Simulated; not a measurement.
# A sum rule for Mg₂Si

Mg₂Si, cubic, space group Fm3̄m (No. 225); a = 6.350 Å. The run used r²SCAN, from independent transitions between the bands, on a mesh of 10 × 10 × 10 k-points with the bands interpolated in between, with Gaussian lines of 0.17 eV full width.

All transitions between bands add to the electrons' share of the dielectric constant, ε∞, each weighted by the inverse of its energy.

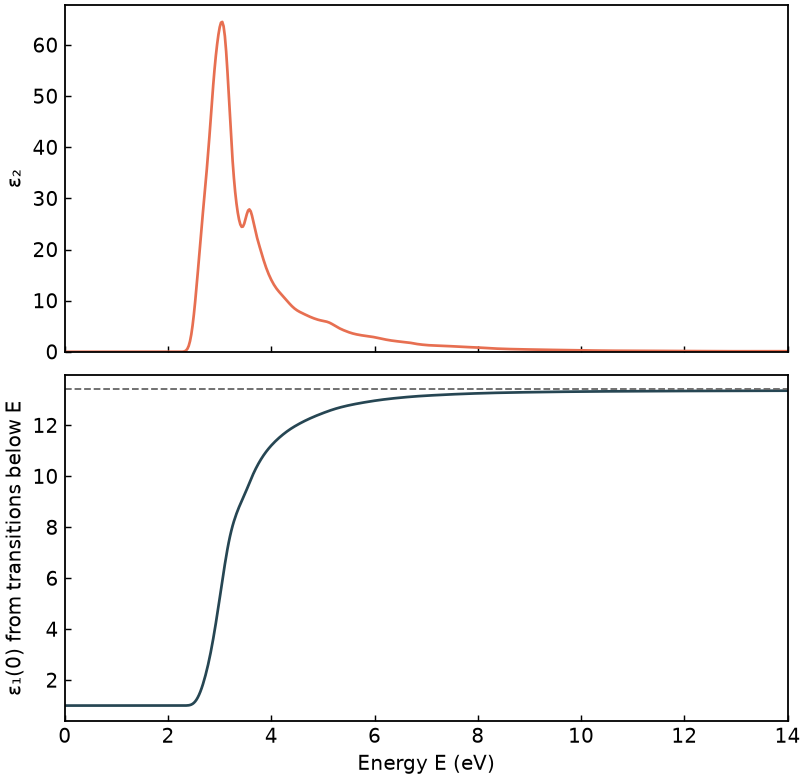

The lower curve adds up the transitions by ε₁(0) = 1 + (2/π) ∫ ε₂(E)/E dE, from zero to the energy on the axis. The dashed line marks where the run's own curve of ε₁ starts, 13.41. Half of what exceeds 1 is reached at 3.2 eV; transitions above 8 eV add 0.16. The integral ends at 13.36, within one per cent of that line. Weighted with E instead of 1/E, the same integral counts electrons: up to 14 eV it comes to 7.6 electrons for each Mg₂Si.

Local fields, left out here, as a rule lower ε∞. The attraction between electron and hole is left out; it would move strength to lower energies. Since r²SCAN tends to underestimate gaps, a measured ε∞ is probably lower.

Unless a measurement is named, the values are calculated.

The run (SCF, optical response and bands, r2SCAN, Mg2Si, 3 atoms, k-mesh 6×6×6, cutoff 500 eV, dense mesh 10×10×10) took 14 s on 4 threads of Intel Xeon Platinum 8488C (Sapphire Rapids), shared host.
